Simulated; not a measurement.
Molecular dynamics, with input and output: AlPH3Cl3 (part 1 of 2)

- system: AlPH3Cl3
- method: RKS r2SCAN-d3bj/6-31G*

The geometry comes from this level: PBE0-D4/def2-TZVP. Figures and captions count atoms from 1; the log counts them from 0 in places.

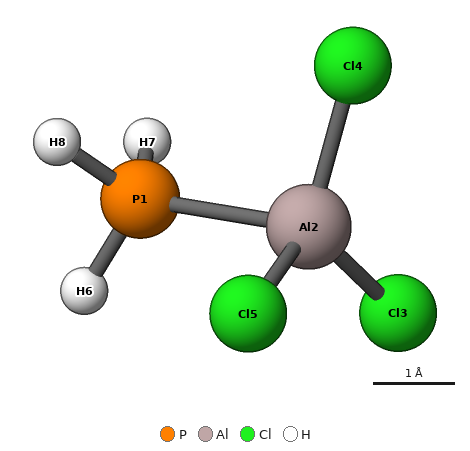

*The input geometry (ball-and-stick view, seen at a tilt; atoms are numbered from 1 in the order of the input). Sticks mark near contacts.*

Bond lengths as drawn: Al–Cl 2.11 Å, Al–P 2.48 Å and H–P 1.41 Å.

### Input file
```yaml
crystal:
  periodic: [false, false, false]
  atoms:
    - {symbol: P, position_ang: [-0.998980, -0.133173, 0.480827]}
    - {symbol: Al, position_ang: [1.217071, 0.143159, -0.588941]}
    - {symbol: Cl, position_ang: [2.373445, -1.098191, 0.658402]}
    - {symbol: Cl, position_ang: [0.774598, -0.575702, -2.518071]}
    - {symbol: Cl, position_ang: [1.462628, 2.223059, -0.370387]}
    - {symbol: H, position_ang: [-1.120432, 0.252199, 1.828431]}
    - {symbol: H, position_ang: [-1.533767, -1.433223, 0.537332]}
    - {symbol: H, position_ang: [-2.082365, 0.564772, -0.083494]}
basis:
  gaussian: {orbitals: "6-31G*"}
hamiltonian: {xc: {name: r2SCAN}, dispersion: d3bj}
md: {timestep: 1 fs, n_steps: 20, ensemble: nve, temperature: 1500, initial_velocities: maxwell_boltzmann, seed: 261}
```

Launched with:
```bash
dft run in.yaml --threads 4 --pin off --events-out ev --progress --plain --max-ram 10444MiB
```

### Log
```
Warning: the engine holds no damping parameters fitted to this dispersion correction and functional, so the run takes those fitted to r2scan beside the three-body term, which d3bj leaves out (hamiltonian.dispersion, under Limitations)
Functional definition: r2SCAN
  name "r2SCAN"
  cite "Furness, Kaplan, Ning, Perdew & Sun, J. Phys. Chem. Lett. 11, 8208 (2020) doi:10.1021/acs.jpclett.0c02405"
  cite "Furness, Kaplan, Ning, Perdew & Sun, J. Phys. Chem. Lett. 11, 9248 (2020) doi:10.1021/acs.jpclett.0c03077"
  parent r2scan
  parameter k0 = 0.174
  parameter k1 = 0.065
  parameter a1 = 4.9479
  exchange = r2scan_x(k0 = k0, k1 = k1, a1 = a1)
  correlation = r2scan_c
1231 factors; their error is unknown
mean field evaluation 1: about -53501.3905 eV, gradient 2.1e1 eV
mean field evaluation 2: about -53501.3997 eV, gradient 2.2e1 eV
mean field evaluation 4: about -53502.6413 eV, gradient 8.0e-1 eV
mean field evaluation 8: about -53502.6033 eV, gradient 9.7e-2 eV
mean field evaluation 16: about -53502.6033 eV, gradient 2.7e-5 eV
mean field -53502.60332212 eV, -1966.1844067207 hartree, gradient 2.7e-5 eV, S^2 0.000000; 0 other end points of the search recorded, 0 dependent functions left out
the calculation of the forces begins
reference -53502.60333377 eV, -1966.1844071490 hartree; 41, 41 occupied and 60, 60 virtual orbitals, 1231 factors
md step     0: t =     0.00 fs  T =  1500.0 K  F+E_penalty+E_count = -53502.68967443 eV  E_kin = 1.163340 eV  conserved = -53501.52633444 eV  (26 SCF iters)
these checks for a lower state are left out or cut short: starts, cluster_reference, orbital_swaps, neighbouring_geometries, increment
1231 factors; their error is unknown
mean field -53502.54753979 eV, -1966.1823567582 hartree, gradient 1.0e-5 eV, S^2 0.000000; 0 other end points of the search recorded, 0 dependent functions left out
[... from here on the field's lines of each further geometry are left out, up to the last ...]
md step     1: t =     1.00 fs  T =  1430.7 K  F+E_penalty+E_count = -53502.63386804 eV  E_kin = 1.109561 eV  conserved = -53501.52430729 eV  (29 SCF iters, 3 dispersion substeps)
md step     2: t =     2.00 fs  T =  1274.8 K  F+E_penalty+E_count = -53502.50717525 eV  E_kin = 0.988677 eV  conserved = -53501.51849826 eV  (28 SCF iters, 3 dispersion substeps)
md step     3: t =     3.00 fs  T =  1133.6 K  F+E_penalty+E_count = -53502.39477952 eV  E_kin = 0.879178 eV  conserved = -53501.51560157 eV  (27 SCF iters, 3 dispersion substeps)
md step     4: t =     4.00 fs  T =  1057.7 K  F+E_penalty+E_count = -53502.33903595 eV  E_kin = 0.820313 eV  conserved = -53501.51872312 eV  (27 SCF iters, 3 dispersion substeps)
md step     5: t =     5.00 fs  T =  1001.3 K  F+E_penalty+E_count = -53502.29824930 eV  E_kin = 0.776533 eV  conserved = -53501.52171611 eV  (28 SCF iters, 3 dispersion substeps)
md step     6: t =     6.00 fs  T =   910.4 K  F+E_penalty+E_count = -53502.22679374 eV  E_kin = 0.706046 eV  conserved = -53501.52074792 eV  (28 SCF iters, 3 dispersion substeps)
md step     7: t =     7.00 fs  T =   794.3 K  F+E_penalty+E_count = -53502.13380043 eV  E_kin = 0.616033 eV  conserved = -53501.51776763 eV  (28 SCF iters, 3 dispersion substeps)
md step     8: t =     8.00 fs  T =   704.3 K  F+E_penalty+E_count = -53502.06157823 eV  E_kin = 0.546265 eV  conserved = -53501.51531297 eV  (29 SCF iters, 3 dispersion substeps)
md step     9: t =     9.00 fs  T =   687.6 K  F+E_penalty+E_count = -53502.04770095 eV  E_kin = 0.533275 eV  conserved = -53501.51442602 eV  (29 SCF iters, 3 dispersion substeps)
md step    10: t =    10.00 fs  T =   762.3 K  F+E_penalty+E_count = -53502.10644508 eV  E_kin = 0.591223 eV  conserved = -53501.51522223 eV  (28 SCF iters, 3 dispersion substeps)
md step    11: t =    11.00 fs  T =   912.8 K  F+E_penalty+E_count = -53502.22541741 eV  E_kin = 0.707954 eV  conserved = -53501.51746387 eV  (29 SCF iters, 3 dispersion substeps)
md step    12: t =    12.00 fs  T =  1094.1 K  F+E_penalty+E_count = -53502.36919229 eV  E_kin = 0.848573 eV  conserved = -53501.52061901 eV  (27 SCF iters, 3 dispersion substeps)
md step    13: t =    13.00 fs  T =  1244.6 K  F+E_penalty+E_count = -53502.48876329 eV  E_kin = 0.965242 eV  conserved = -53501.52352101 eV  (28 SCF iters, 3 dispersion substeps)
md step    14: t =    14.00 fs  T =  1311.2 K  F+E_penalty+E_count = -53502.54102604 eV  E_kin = 1.016877 eV  conserved = -53501.52414926 eV  (28 SCF iters, 3 dispersion substeps)
md step    15: t =    15.00 fs  T =  1286.4 K  F+E_penalty+E_count = -53502.51884604 eV  E_kin = 0.997651 eV  conserved = -53501.52119491 eV  (27 SCF iters, 3 dispersion substeps)
md step    16: t =    16.00 fs  T =  1222.0 K  F+E_penalty+E_count = -53502.46553244 eV  E_kin = 0.947770 eV  conserved = -53501.51776202 eV  (28 SCF iters, 3 dispersion substeps)
md step    17: t =    17.00 fs  T =  1172.7 K  F+E_penalty+E_count = -53502.42824641 eV  E_kin = 0.909462 eV  conserved = -53501.51878441 eV  (27 SCF iters, 3 dispersion substeps)
md step    18: t =    18.00 fs  T =  1124.1 K  F+E_penalty+E_count = -53502.39382154 eV  E_kin = 0.871780 eV  conserved = -53501.52204109 eV  (24 SCF iters, 3 dispersion substeps)
md step    19: t =    19.00 fs  T =  1025.0 K  F+E_penalty+E_count = -53502.31726613 eV  E_kin = 0.794931 eV  conserved = -53501.52233522 eV  (28 SCF iters, 3 dispersion substeps)
the calculation of the forces begins
reference -53502.10458437 eV, -1966.1660784467 hartree; 41, 41 occupied and 60, 60 virtual orbitals, 1231 factors
1231 factors; their error is unknown
mean field -53502.10457276 eV, -1966.1660780201 hartree, gradient 1.0e-5 eV, S^2 0.000000; 1 other end points of the search recorded, 0 dependent functions left out
the calculation of the forces begins
reference -53502.10458437 eV, -1966.1660784467 hartree; 41, 41 occupied and 60, 60 virtual orbitals, 1231 factors
md step    20: t =    20.00 fs  T =   867.4 K  F+E_penalty+E_count = -53502.19232397 eV  E_kin = 0.672684 eV  conserved = -53501.51963964 eV  (26 SCF iters, 3 dispersion substeps)
```

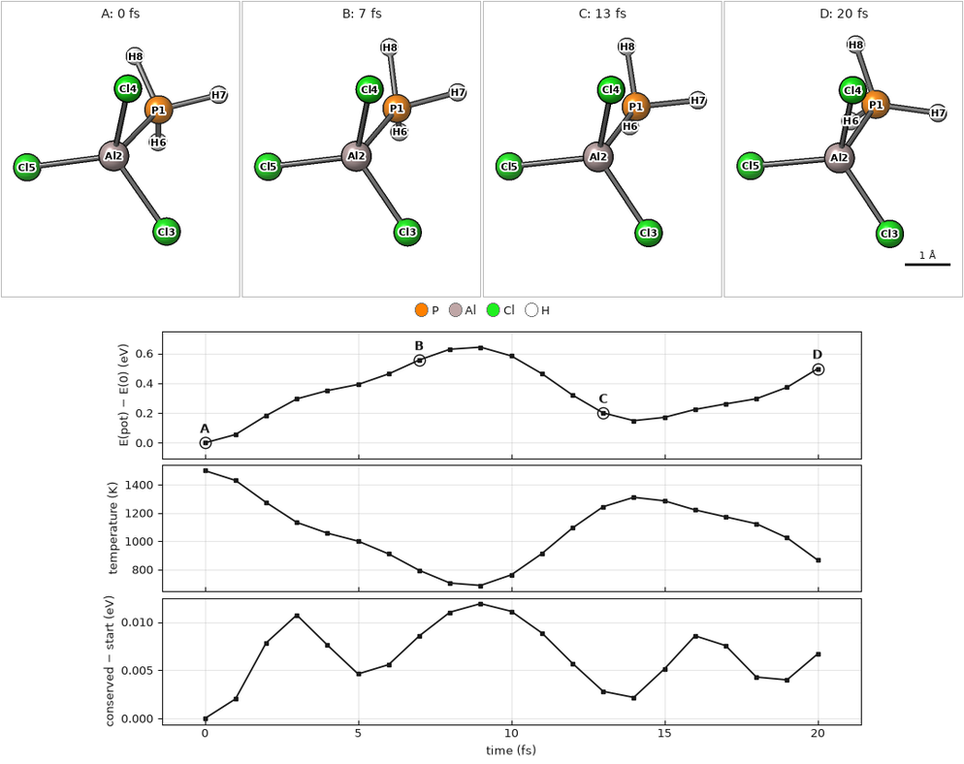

*Frames of the molecular dynamics (ball-and-stick, seen at an oblique angle) above the curves, on which the letters mark them.*

The trajectory kept here has 21 frames over 20 fs. The temperature starts at 1500 K, ranges from 688 to 1500 K and averages 1093 K over the second half. The potential energy ends 0.497 eV above its first value. The conserved quantity stays within 0.012 eV. After an unweighted best fit of the last frame on the first, the root-mean-square displacement is 0.34 Å.

```
Total energy: -53502.19233558 eV, -1966.1693032441 hartree
Atom 0 at    -1.023521    -0.037360     0.346804 Å, force     0.405858     0.885969     0.022945 eV/Å
Atom 1 at     1.211433     0.094804    -0.503076 Å, force     0.279403     0.974385     0.149141 eV/Å
Atom 2 at     2.499249    -1.149336     0.591929 Å, force     0.043465    -0.070757     0.229670 eV/Å
Atom 3 at     0.728673    -0.589156    -2.408687 Å, force    -0.066843    -0.354172    -0.824340 eV/Å
Atom 4 at     1.398663     2.226208    -0.337687 Å, force     0.194494    -0.160525    -0.005789 eV/Å
Atom 5 at    -1.335366     0.906324     1.401470 Å, force    -0.034809    -1.122877    -0.262025 eV/Å
Atom 6 at    -1.114573    -1.420046     0.710399 Å, force    -1.024868     0.643423     0.092356 eV/Å
Atom 7 at    -1.941274     0.408759    -0.668841 Å, force     0.203300    -0.795446     0.598041 eV/Å
Dipole moment:    -1.253470    -0.191012     0.553426 e Å
```

### Trajectory as extended XYZ (Å, eV, eV/Å), 21 frames, from step=0 to step=20
```
8
Properties=species:S:1:pos:R:3:forces:R:3 step=0 time_fs=0.0 energy=-53502.68967 temperature=1500.0
P    -0.9990   -0.1332    0.4808    0.0488   0.0060  -0.0233
Al    1.2171    0.1432   -0.5889   -0.0880  -0.0107   0.0418
Cl    2.3734   -1.0982    0.6584    0.1168  -0.1017   0.0951
Cl    0.7746   -0.5757   -2.5181   -0.0171  -0.0577  -0.1709
Cl    1.4626    2.2231   -0.3704    0.0403   0.1765   0.0087
H    -1.1204    0.2522    1.8284   -0.0194   0.0100   0.0496
H    -1.5338   -1.4332    0.5373   -0.0321  -0.0424   0.0091
H    -2.0824    0.5648   -0.0835   -0.0493   0.0200  -0.0101
8
Properties=species:S:1:pos:R:3:forces:R:3 step=1 time_fs=1.0 energy=-53502.63387 temperature=1430.7
P    -0.9952   -0.1260    0.4731    0.0459  -0.3630  -0.9204
Al    1.2151    0.1389   -0.5847    0.0180   0.0846   0.0146
Cl    2.3796   -1.1005    0.6547    0.1051  -0.0982   0.1102
Cl    0.7726   -0.5759   -2.5113   -0.0286  -0.0770  -0.2213
Cl    1.4594    2.2237   -0.3688    0.0272   0.1050   0.0119
H    -1.1540    0.2335    1.7750   -0.0723   0.4907   1.2180
H    -1.5711   -1.3914    0.5650    0.0548  -0.5008  -0.0499
H    -2.1054    0.5004   -0.0955   -0.1501   0.3586  -0.1630
8
Properties=species:S:1:pos:R:3:forces:R:3 step=2 time_fs=2.0 energy=-53502.50717 temperature=1274.8
P    -0.9914   -0.1188    0.4651   -0.0605  -0.6988  -1.6925
Al    1.2131    0.1347   -0.5804    0.1335   0.1768  -0.0106
Cl    2.3857   -1.1029    0.6509    0.0930  -0.0936   0.1231
Cl    0.7705   -0.5761   -2.5046   -0.0413  -0.0958  -0.2702
Cl    1.4562    2.2244   -0.3672    0.0138   0.0334   0.0150
H    -1.1882    0.2194    1.7332   -0.1656   0.9149   2.2056
H    -1.6079   -1.3543    0.5922    0.1774  -0.8470  -0.1017
H    -2.1299    0.4394   -0.1090   -0.1503   0.6101  -0.2687
8
Properties=species:S:1:pos:R:3:forces:R:3 step=3 time_fs=3.0 energy=-53502.39478 temperature=1133.6
P    -0.9876   -0.1120    0.4565   -0.4320  -0.9123  -1.8235
Al    1.2112    0.1305   -0.5762    0.2571   0.2662  -0.0318
Cl    2.3919   -1.1053    0.6473    0.0808  -0.0882   0.1338
Cl    0.7684   -0.5763   -2.4980   -0.0558  -0.1144  -0.3176
Cl    1.4530    2.2250   -0.3656    0.0007  -0.0371   0.0175
H    -1.2241    0.2142    1.7125   -0.1956   1.1297   2.4785
H    -1.6430   -1.3254    0.6184    0.3620  -1.0054  -0.1525
H    -2.1558    0.3843   -0.1252   -0.0172   0.7615  -0.3045
8
Properties=species:S:1:pos:R:3:forces:R:3 step=4 time_fs=4.0 energy=-53502.33904 temperature=1057.7
P    -0.9840   -0.1054    0.4474   -1.1338  -0.9811  -1.1365
Al    1.2093    0.1264   -0.5719    0.3850   0.3534  -0.0471
Cl    2.3981   -1.1077    0.6436    0.0688  -0.0828   0.1424
Cl    0.7664   -0.5766   -2.4915   -0.0719  -0.1333  -0.3639
Cl    1.4498    2.2257   -0.3640   -0.0113  -0.1049   0.0192
H    -1.2618    0.2197    1.7155   -0.0676   1.0855   1.8676
H    -1.6747   -1.3060    0.6432    0.6059  -0.9675  -0.2065
H    -2.1819    0.3365   -0.1442    0.2250   0.8308  -0.2751
```

Time and hardware: the run behind this (8 atoms in its input) needed 57 s (wall time) on 4 threads of Arm Neoverse V1. The host was shared with other jobs. The program was a development build.
